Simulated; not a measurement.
# Density of states of YNb₆Sn₆ by PBEsol, RPBE and LDA

YNb₆Sn₆ (space group P6/mmm, No. 191); a = 5.750 Å and c = 9.500 Å. The same cell was run with PBEsol, RPBE and LDA. Each set counts from its own Fermi level. Curves are smoothed (Gaussian, σ = 0.1 eV).

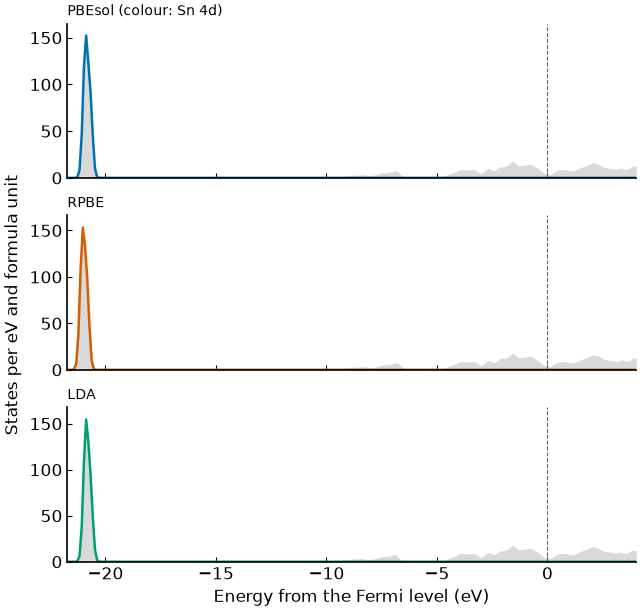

Means are taken over the group of filled bands that holds most of a shell.

| level | states at the Fermi level (per eV and formula unit) | mean energy of filled Sn 4d (eV) | mean energy of filled Sn 5s (eV) | mean energy of filled Sn 5p (eV) |
| --- | --- | --- | --- | --- |
| PBEsol | 2.1 | −20.83 | −7.70 | −2.39 |
| RPBE | 2.1 | −20.97 | −7.65 | −2.38 |
| LDA | 2.2 | −20.82 | −7.75 | −2.38 |

Counted from the Fermi level, the filled Sn 4d states lie at −20.82 eV on average with LDA and at −20.97 eV with RPBE.

Spin–orbit coupling is left out; with Sn it would split and shift some states.

Unless a measurement is named, the values are calculated.

Measured cost of the runs behind these results (SCF, bands and DOS, YNb6Sn6, 13 atoms, k-mesh 6×6×4, cutoff 420 eV, dense mesh 12×12×6), all on 4 threads of Intel Xeon at 2.60GHz (Ice Lake), shared host:

| level | wall time |
| --- | --- |
| PBEsol | 49 s |
| RPBE | 47 s |
| LDA | 47 s |
